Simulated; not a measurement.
# V$_{2}$N$_{3}$: what the fields show

Input file:

```
crystal:
  lattice:
    - [2.8061402315, 0.0, 0.0]
    - [-1.4030701158, 2.430188727, 0.0]
    - [0.0, 0.0, 6.2179631061]
  atoms:
    - { symbol: V, position: [0.6666666667, 0.3333333333, 0.2990993926], spin: 0.42 }
    - { symbol: V, position: [0.3333333333, 0.6666666667, 0.7009006074], spin: 0.42 }
    - { symbol: "N", position: [0.0, 0.0, 0.5] }
    - { symbol: "N", position: [0.0, 0.0, 0.1078822975] }
    - { symbol: "N", position: [0.0, 0.0, 0.8921177025] }
basis:
  ecutwfc: 500
kpoints:
  mp_grid: { grid: [24, 24, 10] }
hamiltonian:
  xc: r2scan
scf:
  occupations: { method: gaussian, width: 0.15 }
output:
  forces: true
  stress: true
  eigenvalues: true
  populations: true
  write_density: true
  write_potential: true
  elf: true
  volumetric_format: npy
magnetization:
  spin_polarized: true
```

Run with:

```sh
dft run input.yaml --threads 1 --pin off --max-ram 2560MiB --backend cpu --events-out ev --progress --plain --runs-dir out
```

Below, planes, directions and counts refer to the conventional cell (a = 2.81 Å, b = 2.81 Å, c = 6.22 Å, α = 90.00°, β = 90.00°, γ = 120.00°).

Space group P-3m1; a structure from a database of computed crystals, not necessarily the ambient phase; spin-polarised.

These are results of DFT r2SCAN, scalar-relativistic, plane waves, PAW, not measurements.

Core electrons are frozen (PAW), and the valence fields are smoothed inside the atomic spheres.

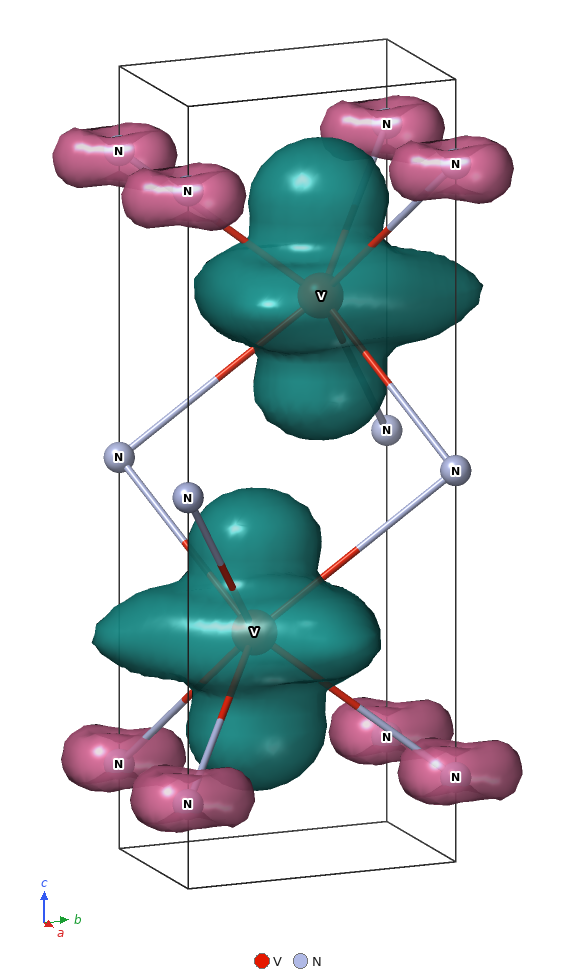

Figure 1. Isosurfaces of the spin density at +0.03 (teal) and −0.03 e/Å³ (pink), seen slightly off an axis. Sticks mark near contacts.

Q: Where is the spin, and how is it ordered?

A: The spin density sits on V: +0.4 μB (×2) in one cell of 5 atoms: parallel moments (a ferromagnetic arrangement) in this solution. The cell of the calculation (5 atoms) carries 0.9 μB of net spin moment.

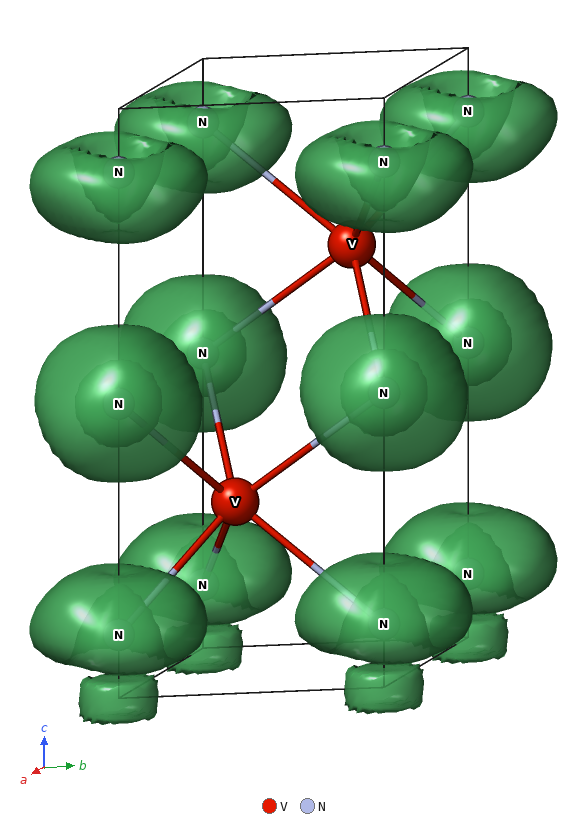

Figure 2. Isosurface of the electron localisation function at 0.7 (green), seen slightly off an axis. Core shells and regions of very low density are left out. Sticks mark near contacts.

Q: What do the ELF domains correspond to?

A: At this value the surface marks out one region between bonded N–N atoms and three regions wrapped around N (the valence shell of each), counted in one cell of 5 atoms. Any copies at cell faces, edges or corners count once. Along the contacts the grid gives the following. N–N (1.34 Å): the ELF peaks at about 0.85 between the atoms. V–N (2.01 Å): the ELF peaks at about 0.85 in the valence shell of N, 0.7 Å from its nucleus, and is about 0.30 at the midpoint: no shared electron pair shows on this line.

Q: Does the calculation give a band gap?

A: It is metallic or semimetallic at this level of theory: no gap opens; semilocal functionals without U, or without the true magnetic order, often close the gap of such compounds.

Timing: the r2SCAN single point behind this (5 atoms in its input) needed 3.2 min of wall time on one thread of Intel Xeon Platinum 8488C (Sapphire Rapids), with a peak memory of 1.4 GiB. The host was shared, so the time is rough. The program was a development build.
